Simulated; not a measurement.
Molecular dynamics, with input and output: C₃H₁₂ClN₃Sn (part 1 of 3)

The run: molecular dynamics of C₃H₁₂ClN₃Sn, SMILES C[NH][Sn]([Cl])([NH]C)[NH]C. Method and program: RKS revPBE/def2-SVP.

The geometry comes from this level: PBE0-D4/def2-TZVP. Figures and captions count atoms from 1; the log counts them from 0 in places.

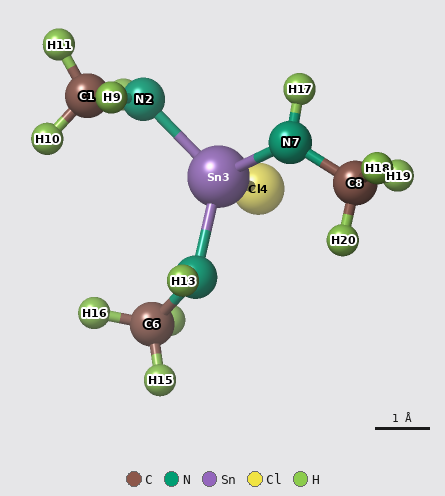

*The structure as given in the input (ball-and-stick view, seen at a tilt; atoms are numbered from 1 in the order of the input). Sticks mark near contacts.*

Bond lengths as drawn: Cl–Sn 2.34 Å, C–H 1.09 to 1.10 Å, C–N 1.45 Å, H–N 1.01 Å and N–Sn 1.99 to 2.01 Å.

**Input file**
```yaml
crystal:
  periodic: [false, false, false]
  atoms:
    - {symbol: C, position_ang: [-2.667761, 0.741256, -0.572694]}
    - {symbol: N, position_ang: [-1.752869, -0.167839, -1.242344]}
    - {symbol: Sn, position_ang: [0.109393, -0.406300, -0.515229]}
    - {symbol: Cl, position_ang: [0.734190, -2.522170, -1.299544]}
    - {symbol: N, position_ang: [0.501630, -0.464706, 1.452922]}
    - {symbol: C, position_ang: [0.052710, -1.571785, 2.276948]}
    - {symbol: N, position_ang: [1.170209, 1.145024, -1.183782]}
    - {symbol: C, position_ang: [2.596718, 1.247248, -0.928117]}
    - {symbol: H, position_ang: [-2.179070, 1.706353, -0.413740]}
    - {symbol: H, position_ang: [-3.036394, 0.392159, 0.401971]}
    - {symbol: H, position_ang: [-3.538183, 0.931478, -1.208560]}
    - {symbol: H, position_ang: [-2.188490, -1.053581, -1.461021]}
    - {symbol: H, position_ang: [0.376790, 0.430043, 1.905746]}
    - {symbol: H, position_ang: [0.245528, -2.514144, 1.759167]}
    - {symbol: H, position_ang: [0.621766, -1.600440, 3.211695]}
    - {symbol: H, position_ang: [-1.014966, -1.546383, 2.534541]}
    - {symbol: H, position_ang: [0.927837, 1.406973, -2.129031]}
    - {symbol: H, position_ang: [2.924848, 2.287238, -1.026108]}
    - {symbol: H, position_ang: [3.215887, 0.632620, -1.593697]}
    - {symbol: H, position_ang: [2.808630, 0.936455, 0.097173]}
basis:
  gaussian: {orbitals: def2-SVP}
hamiltonian: {xc: {name: revPBE}}
md: {timestep: 1 fs, n_steps: 50, ensemble: nve, temperature: 700, initial_velocities: maxwell_boltzmann, seed: 90}
```

Launched with:
```bash
dft run in.yaml --threads 4 --pin off --events-out ev --progress --plain --max-ram 66560MiB --backend cuda --devices 0, --max-vram 37GiB
```

**Output**
```
Functional definition: revPBE
  name "revPBE"
  cite "Zhang & Yang, Phys. Rev. Lett. 80, 890 (1998) doi:10.1103/PhysRevLett.80.890"
  cite "Perdew, Burke & Ernzerhof, Phys. Rev. Lett. 77, 3865 (1996) doi:10.1103/PhysRevLett.77.3865"
  parameter kappa = 1.245
  parameter beta = 0.06672455060314922
  exchange = pbe_x(kappa = kappa, mu = beta*pi^2/3)
  correlation = pbe_c(beta = beta)
2172 factors; their error is unknown
mean field evaluation 1: about -26093.1515 eV, gradient 1.0e2 eV
mean field evaluation 2: about -26009.3245 eV, gradient 2.0e2 eV
mean field evaluation 4: about -26117.5103 eV, gradient 1.9e1 eV
mean field evaluation 8: about -26118.3563 eV, gradient 3.6e-1 eV
mean field evaluation 16: about -26118.2564 eV, gradient 2.3e-3 eV
mean field -26118.25639495 eV, -959.8282189245 hartree, gradient 3.3e-5 eV, S^2 0.000000; 0 other end points of the search recorded, 0 dependent functions left out
the calculation of the forces begins
reference -26118.25645482 eV, -959.8282211244 hartree; 45, 45 occupied and 143, 143 virtual orbitals, 2172 factors
md step     0: t =     0.00 fs  T =   700.0 K  F+E_penalty+E_count = -26118.25639495 eV  E_kin = 1.628676 eV  conserved = -26116.62771897 eV  (33 SCF iters)
these checks for a lower state are left out or cut short: starts, cluster_reference, orbital_swaps, neighbouring_geometries, increment
2172 factors; their error is unknown
mean field -26118.03572669 eV, -959.8201095154 hartree, gradient 7.8e-6 eV, S^2 0.000000; 0 other end points of the search recorded, 0 dependent functions left out
the calculation of the forces begins
reference -26118.03578631 eV, -959.8201117065 hartree; 45, 45 occupied and 143, 143 virtual orbitals, 2172 factors
md step     1: t =     1.00 fs  T =   613.1 K  F+E_penalty+E_count = -26118.03572669 eV  E_kin = 1.426536 eV  conserved = -26116.60919024 eV  (33 SCF iters)
[... from here on the SCF iterations and repeated set-up lines of each step are left out, up to the last step ...]
md step     2: t =     2.00 fs  T =   530.9 K  F+E_penalty+E_count = -26117.83492012 eV  E_kin = 1.235200 eV  conserved = -26116.59972029 eV  (32 SCF iters)
md step     3: t =     3.00 fs  T =   500.5 K  F+E_penalty+E_count = -26117.78027538 eV  E_kin = 1.164400 eV  conserved = -26116.61587577 eV  (33 SCF iters)
md step     4: t =     4.00 fs  T =   450.0 K  F+E_penalty+E_count = -26117.66647722 eV  E_kin = 1.047008 eV  conserved = -26116.61946933 eV  (33 SCF iters)
md step     5: t =     5.00 fs  T =   351.3 K  F+E_penalty+E_count = -26117.42560889 eV  E_kin = 0.817270 eV  conserved = -26116.60833919 eV  (33 SCF iters)
md step     6: t =     6.00 fs  T =   262.7 K  F+E_penalty+E_count = -26117.20961792 eV  E_kin = 0.611246 eV  conserved = -26116.59837218 eV  (33 SCF iters)
md step     7: t =     7.00 fs  T =   246.4 K  F+E_penalty+E_count = -26117.16993682 eV  E_kin = 0.573253 eV  conserved = -26116.59668388 eV  (33 SCF iters)
md step     8: t =     8.00 fs  T =   313.9 K  F+E_penalty+E_count = -26117.33395749 eV  E_kin = 0.730240 eV  conserved = -26116.60371745 eV  (32 SCF iters)
md step     9: t =     9.00 fs  T =   419.8 K  F+E_penalty+E_count = -26117.59262434 eV  E_kin = 0.976775 eV  conserved = -26116.61584894 eV  (32 SCF iters)
md step    10: t =    10.00 fs  T =   493.1 K  F+E_penalty+E_count = -26117.76868097 eV  E_kin = 1.147390 eV  conserved = -26116.62129066 eV  (32 SCF iters)
md step    11: t =    11.00 fs  T =   508.8 K  F+E_penalty+E_count = -26117.79583745 eV  E_kin = 1.183811 eV  conserved = -26116.61202667 eV  (32 SCF iters)
md step    12: t =    12.00 fs  T =   509.8 K  F+E_penalty+E_count = -26117.79578058 eV  E_kin = 1.186028 eV  conserved = -26116.60975241 eV  (33 SCF iters)
md step    13: t =    13.00 fs  T =   513.6 K  F+E_penalty+E_count = -26117.80870784 eV  E_kin = 1.194891 eV  conserved = -26116.61381708 eV  (33 SCF iters)
md step    14: t =    14.00 fs  T =   499.6 K  F+E_penalty+E_count = -26117.77642125 eV  E_kin = 1.162364 eV  conserved = -26116.61405747 eV  (33 SCF iters)
md step    15: t =    15.00 fs  T =   460.3 K  F+E_penalty+E_count = -26117.68343882 eV  E_kin = 1.071000 eV  conserved = -26116.61243919 eV  (33 SCF iters)
md step    16: t =    16.00 fs  T =   406.5 K  F+E_penalty+E_count = -26117.55369411 eV  E_kin = 0.945814 eV  conserved = -26116.60787984 eV  (33 SCF iters)
md step    17: t =    17.00 fs  T =   365.5 K  F+E_penalty+E_count = -26117.45392007 eV  E_kin = 0.850467 eV  conserved = -26116.60345303 eV  (33 SCF iters)
md step    18: t =    18.00 fs  T =   362.7 K  F+E_penalty+E_count = -26117.44801625 eV  E_kin = 0.843970 eV  conserved = -26116.60404597 eV  (32 SCF iters)
md step    19: t =    19.00 fs  T =   394.6 K  F+E_penalty+E_count = -26117.52786618 eV  E_kin = 0.918206 eV  conserved = -26116.60966033 eV  (33 SCF iters)
md step    20: t =    20.00 fs  T =   435.5 K  F+E_penalty+E_count = -26117.62359891 eV  E_kin = 1.013221 eV  conserved = -26116.61037828 eV  (34 SCF iters)
md step    21: t =    21.00 fs  T =   484.6 K  F+E_penalty+E_count = -26117.73483495 eV  E_kin = 1.127591 eV  conserved = -26116.60724415 eV  (33 SCF iters)
md step    22: t =    22.00 fs  T =   544.4 K  F+E_penalty+E_count = -26117.88506257 eV  E_kin = 1.266554 eV  conserved = -26116.61850838 eV  (33 SCF iters)
md step    23: t =    23.00 fs  T =   563.0 K  F+E_penalty+E_count = -26117.92959182 eV  E_kin = 1.309877 eV  conserved = -26116.61971457 eV  (33 SCF iters)
md step    24: t =    24.00 fs  T =   528.7 K  F+E_penalty+E_count = -26117.83943760 eV  E_kin = 1.230054 eV  conserved = -26116.60938369 eV  (33 SCF iters)
md step    25: t =    25.00 fs  T =   489.0 K  F+E_penalty+E_count = -26117.74519707 eV  E_kin = 1.137714 eV  conserved = -26116.60748333 eV  (33 SCF iters)
md step    26: t =    26.00 fs  T =   461.0 K  F+E_penalty+E_count = -26117.68308635 eV  E_kin = 1.072517 eV  conserved = -26116.61056928 eV  (33 SCF iters)
md step    27: t =    27.00 fs  T =   431.5 K  F+E_penalty+E_count = -26117.61426777 eV  E_kin = 1.003871 eV  conserved = -26116.61039712 eV  (33 SCF iters)
md step    28: t =    28.00 fs  T =   397.7 K  F+E_penalty+E_count = -26117.53487655 eV  E_kin = 0.925288 eV  conserved = -26116.60958853 eV  (33 SCF iters)
md step    29: t =    29.00 fs  T =   363.4 K  F+E_penalty+E_count = -26117.45540351 eV  E_kin = 0.845457 eV  conserved = -26116.60994680 eV  (33 SCF iters)
md step    30: t =    30.00 fs  T =   339.0 K  F+E_penalty+E_count = -26117.39155817 eV  E_kin = 0.788843 eV  conserved = -26116.60271524 eV  (33 SCF iters)
md step    31: t =    31.00 fs  T =   369.1 K  F+E_penalty+E_count = -26117.45786494 eV  E_kin = 0.858874 eV  conserved = -26116.59899054 eV  (34 SCF iters)
md step    32: t =    32.00 fs  T =   459.3 K  F+E_penalty+E_count = -26117.68607320 eV  E_kin = 1.068636 eV  conserved = -26116.61743694 eV  (33 SCF iters)
md step    33: t =    33.00 fs  T =   515.8 K  F+E_penalty+E_count = -26117.82551343 eV  E_kin = 1.200180 eV  conserved = -26116.62533345 eV  (33 SCF iters)
md step    34: t =    34.00 fs  T =   487.0 K  F+E_penalty+E_count = -26117.74825899 eV  E_kin = 1.133063 eV  conserved = -26116.61519566 eV  (34 SCF iters)
md step    35: t =    35.00 fs  T =   423.7 K  F+E_penalty+E_count = -26117.59030824 eV  E_kin = 0.985717 eV  conserved = -26116.60459145 eV  (33 SCF iters)
md step    36: t =    36.00 fs  T =   387.4 K  F+E_penalty+E_count = -26117.50668835 eV  E_kin = 0.901358 eV  conserved = -26116.60533032 eV  (34 SCF iters)
md step    37: t =    37.00 fs  T =   377.1 K  F+E_penalty+E_count = -26117.49077931 eV  E_kin = 0.877499 eV  conserved = -26116.61328063 eV  (34 SCF iters)
md step    38: t =    38.00 fs  T =   346.4 K  F+E_penalty+E_count = -26117.42472056 eV  E_kin = 0.805905 eV  conserved = -26116.61881543 eV  (34 SCF iters)
md step    39: t =    39.00 fs  T =   263.2 K  F+E_penalty+E_count = -26117.22732946 eV  E_kin = 0.612425 eV  conserved = -26116.61490472 eV  (35 SCF iters)
md step    40: t =    40.00 fs  T =   163.2 K  F+E_penalty+E_count = -26116.97738907 eV  E_kin = 0.379672 eV  conserved = -26116.59771748 eV  (34 SCF iters)
md step    41: t =    41.00 fs  T =   141.0 K  F+E_penalty+E_count = -26116.92245360 eV  E_kin = 0.328114 eV  conserved = -26116.59433921 eV  (36 SCF iters)
md step    42: t =    42.00 fs  T =   214.8 K  F+E_penalty+E_count = -26117.10974760 eV  E_kin = 0.499740 eV  conserved = -26116.61000723 eV  (35 SCF iters)
md step    43: t =    43.00 fs  T =   302.2 K  F+E_penalty+E_count = -26117.31988823 eV  E_kin = 0.703139 eV  conserved = -26116.61674879 eV  (35 SCF iters)
md step    44: t =    44.00 fs  T =   350.3 K  F+E_penalty+E_count = -26117.43021469 eV  E_kin = 0.815059 eV  conserved = -26116.61515584 eV  (34 SCF iters)
md step    45: t =    45.00 fs  T =   366.1 K  F+E_penalty+E_count = -26117.46052381 eV  E_kin = 0.851754 eV  conserved = -26116.60877013 eV  (35 SCF iters)
md step    46: t =    46.00 fs  T =   388.2 K  F+E_penalty+E_count = -26117.50731821 eV  E_kin = 0.903187 eV  conserved = -26116.60413099 eV  (36 SCF iters)
md step    47: t =    47.00 fs  T =   438.6 K  F+E_penalty+E_count = -26117.63183185 eV  E_kin = 1.020577 eV  conserved = -26116.61125518 eV  (34 SCF iters)
md step    48: t =    48.00 fs  T =   475.0 K  F+E_penalty+E_count = -26117.72896019 eV  E_kin = 1.105084 eV  conserved = -26116.62387660 eV  (33 SCF iters)
md step    49: t =    49.00 fs  T =   434.5 K  F+E_penalty+E_count = -26117.63124379 eV  E_kin = 1.010991 eV  conserved = -26116.62025235 eV  (34 SCF iters)
these checks for a lower state are left out or cut short: starts, cluster_reference, orbital_swaps, neighbouring_geometries, increment
2172 factors; their error is unknown
mean field evaluation 416: about -26117.5093 eV, gradient 2.6e-2 eV
mean field -26117.40503146 eV, -959.7969318933 hartree, gradient 2.0e-5 eV, S^2 0.000000; 0 other end points of the search recorded, 0 dependent functions left out
the calculation of the forces begins
reference -26117.40509244 eV, -959.7969341341 hartree; 45, 45 occupied and 143, 143 virtual orbitals, 2172 factors
2172 factors; their error is unknown
mean field -26117.40503146 eV, -959.7969318933 hartree, gradient 3.4e-5 eV, S^2 0.000000; 1 other end points of the search recorded, 0 dependent functions left out
the calculation of the forces begins
reference -26117.40509244 eV, -959.7969341341 hartree; 45, 45 occupied and 143, 143 virtual orbitals, 2172 factors
md step    50: t =    50.00 fs  T =   344.8 K  F+E_penalty+E_count = -26117.40503146 eV  E_kin = 0.802169 eV  conserved = -26116.60286242 eV  (37 SCF iters)
```

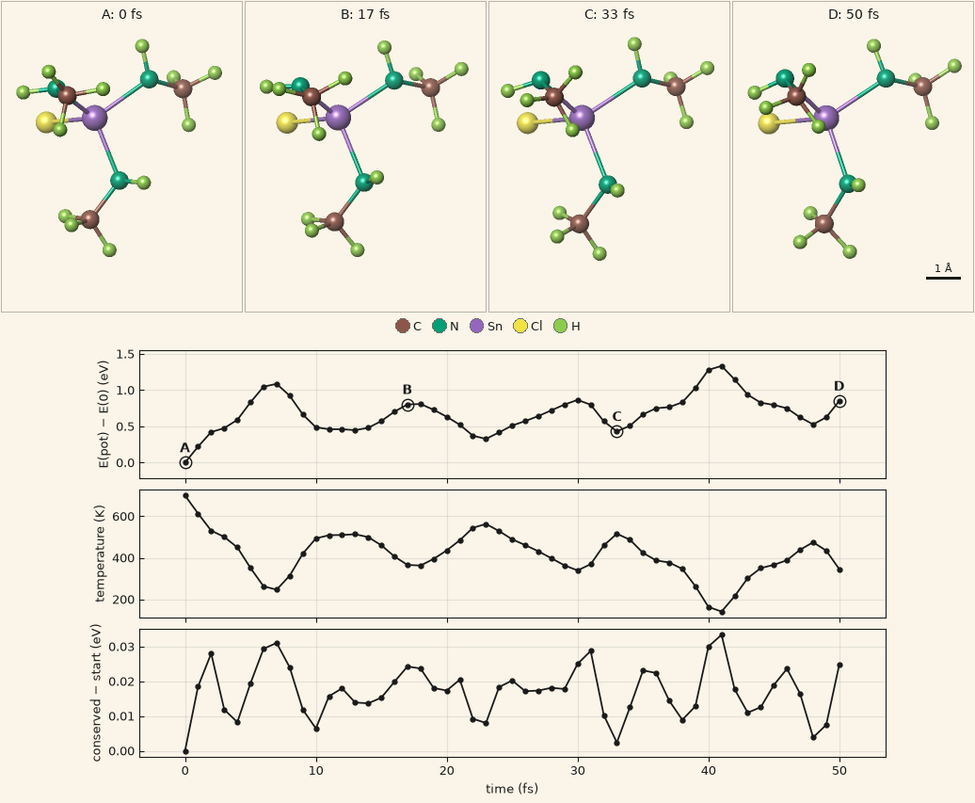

*Frames of the molecular dynamics (ball-and-stick, seen at a tilt) above the curves, on which the letters mark them.*

The trajectory kept here has 51 frames over 50 fs. The temperature starts at 700 K, ranges from 141 to 700 K and averages 374 K over the second half. The potential energy ends 0.851 eV above its first value. The conserved quantity stays within 0.033 eV. After an unweighted best fit of the last frame on the first, the root-mean-square displacement is 0.51 Å, and H9 has moved furthest (1.10 Å).

```
Total energy: -26117.40509244 eV, -959.7969341341 hartree
Atom 0 at    -2.703135     0.699413    -0.554755 Å, force    -1.853441     0.250682    -0.248781 eV/Å
Atom 1 at    -1.855631    -0.074685    -1.516932 Å, force     0.945508     0.605557     1.191884 eV/Å
Atom 2 at     0.139900    -0.399372    -0.510466 Å, force    -0.574417     0.237283    -0.491838 eV/Å
Atom 3 at     0.599685    -2.717541    -1.350891 Å, force     0.047896     0.729631     0.374754 eV/Å
Atom 4 at     0.217736    -0.376037     1.616970 Å, force     2.034834    -3.048185    -2.139610 eV/Å
Atom 5 at     0.262862    -1.638873     2.374012 Å, force     1.241619     0.261526     0.150904 eV/Å
Atom 6 at     1.285319     1.285685    -1.158145 Å, force     0.608892    -0.346989    -0.063836 eV/Å
Atom 7 at     2.745444     1.485034    -0.908305 Å, force     0.867236    -0.661581    -0.239576 eV/Å
Atom 8 at    -3.144668     1.691160    -0.958191 Å, force     1.292962    -0.727365     0.211787 eV/Å
Atom 9 at    -2.246851     0.840601     0.449918 Å, force    -0.068712     0.388600    -0.031919 eV/Å
Atom 10 at    -3.707049     0.209459    -0.320408 Å, force     0.811959    -0.272860    -0.171523 eV/Å
Atom 11 at    -2.160784    -1.051386    -1.449901 Å, force    -0.205740    -0.353477    -0.204113 eV/Å
Atom 12 at    -0.320141     0.318532     1.989730 Å, force    -2.173732     2.758952     1.574059 eV/Å
Atom 13 at     0.815249    -2.367369     1.684047 Å, force    -0.855763     0.149035     1.077352 eV/Å
Atom 14 at     0.902849    -1.474694     3.298109 Å, force     0.068324    -0.119870    -0.575847 eV/Å
Atom 15 at    -0.672306    -2.026906     2.861887 Å, force    -0.138227    -0.106215    -0.874619 eV/Å
Atom 16 at     1.103614     1.328044    -2.178806 Å, force     0.046609     0.096151     0.210266 eV/Å
Atom 17 at     3.129748     2.529342    -1.161805 Å, force    -0.772054    -0.552521     0.308803 eV/Å
Atom 18 at     3.488335     0.809612    -1.461233 Å, force    -0.846771     0.274079    -0.075181 eV/Å
Atom 19 at     3.032357     1.240801     0.143034 Å, force    -0.476983     0.437566     0.017034 eV/Å
Dipole moment:    -0.059449     0.318634     0.388795 e Å
```

**Trajectory as extended XYZ (Å, eV, eV/Å), 24 of the 51 frames kept, from step=0 to step=50**
```
20
Properties=species:S:1:pos:R:3:forces:R:3 step=0 time_fs=0.0 energy=-26118.25640 temperature=700.0
C    -2.6678    0.7413   -0.5727    0.1659  -0.2243  -0.1311
N    -1.7529   -0.1678   -1.2423   -0.3600   0.4650  -0.4110
Sn    0.1094   -0.4063   -0.5152   -0.0323  -0.1083  -0.0761
Cl    0.7342   -2.5222   -1.2995    0.2468  -0.8436  -0.3223
N     0.5016   -0.4647    1.4529    0.4046  -0.3007   0.4309
C     0.0527   -1.5718    2.2769    0.0964   0.2421  -0.1357
N     1.1702    1.1450   -1.1838    0.2801   0.5410   0.2379
C     2.5967    1.2472   -0.9281   -0.2622   0.0104  -0.0745
H    -2.1791    1.7064   -0.4137    0.2065   0.5370   0.0990
H    -3.0364    0.3922    0.4020   -0.2801  -0.1214   0.5645
H    -3.5382    0.9315   -1.2086   -0.5146   0.1418  -0.3156
H    -2.1885   -1.0536   -1.4610   -0.2720  -0.6053  -0.1740
H     0.3768    0.4300    1.9057   -0.0625   0.6227   0.2885
H     0.2455   -2.5141    1.7592    0.0850  -0.5154  -0.2362
H     0.6218   -1.6004    3.2117    0.2846  -0.0635   0.5494
H    -1.0150   -1.5464    2.5345   -0.6044  -0.0562   0.2118
H     0.9278    1.4070   -2.1290   -0.1968   0.1799  -0.6434
H     2.9248    2.2872   -1.0261    0.2436   0.5691  -0.0485
H     3.2159    0.6326   -1.5937    0.4253  -0.3160  -0.3502
H     2.8086    0.9365    0.0972    0.1461  -0.1545   0.5368
```

Cost: the run behind this (20 atoms in its input) took 51 s of wall time on one NVIDIA H100 GPU, with 4 threads of AMD EPYC 7R13. The host and GPU were shared with other jobs. The program was a development build.
